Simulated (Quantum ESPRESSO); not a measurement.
# Tl: electron bands

Tl, hexagonal, space group P6₃/mmc (No. 194), with a = 3.509 Å and c = 11.266 Å. These bands were taken from a PBE calculation by Quantum ESPRESSO (a plane-wave cutoff of 544 eV and 12 × 12 × 4 k-points). Dots are the computed points. Zero is the Fermi level.

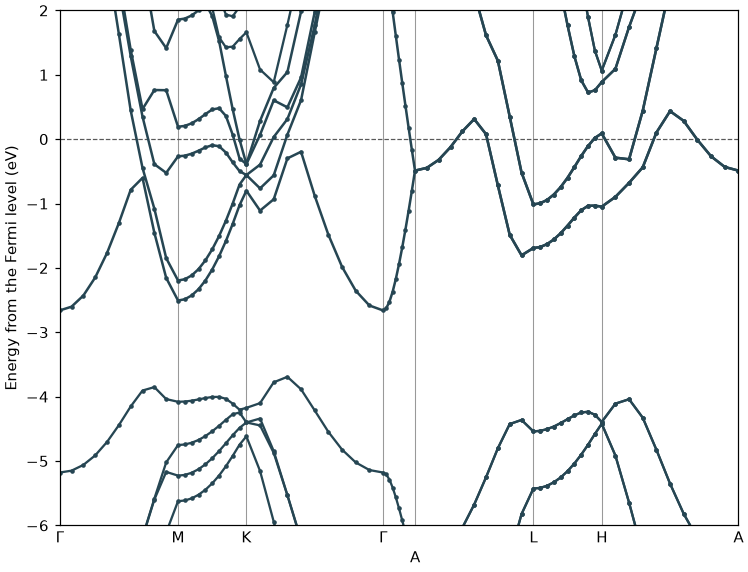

There is no gap: five bands pass through the Fermi level on the path. The lowest of them runs from −2.66 eV at Γ to 0.43 eV between H and A (about 50 % of the way from H). Another, higher up, runs from −2.20 eV at M to 3.24 eV between Γ and M (about 30 % of the way from Γ). The run leaves out spin–orbit coupling, which for Tl splits and shifts bands noticeably. The run says nothing on whether this crystal structure is the stable one.

Wall times in the study that this comes from, which may hold more runs than are used here (Quantum ESPRESSO's pw.x, PBE, Tl, 4 atoms, cutoff 544.2 eV), all on 4 MPI ranks of Arm Neoverse V2, shared host:

| run | k-mesh | wall time |
| --- | --- | --- |
| SCF | 12×12×4 | 33 s |
| bands at fixed density | – | 59 s |

Each time is that of one step. Some steps read the files of earlier runs, which need not all be listed here.

[This study's Quantum ESPRESSO runs used version 7.5.]
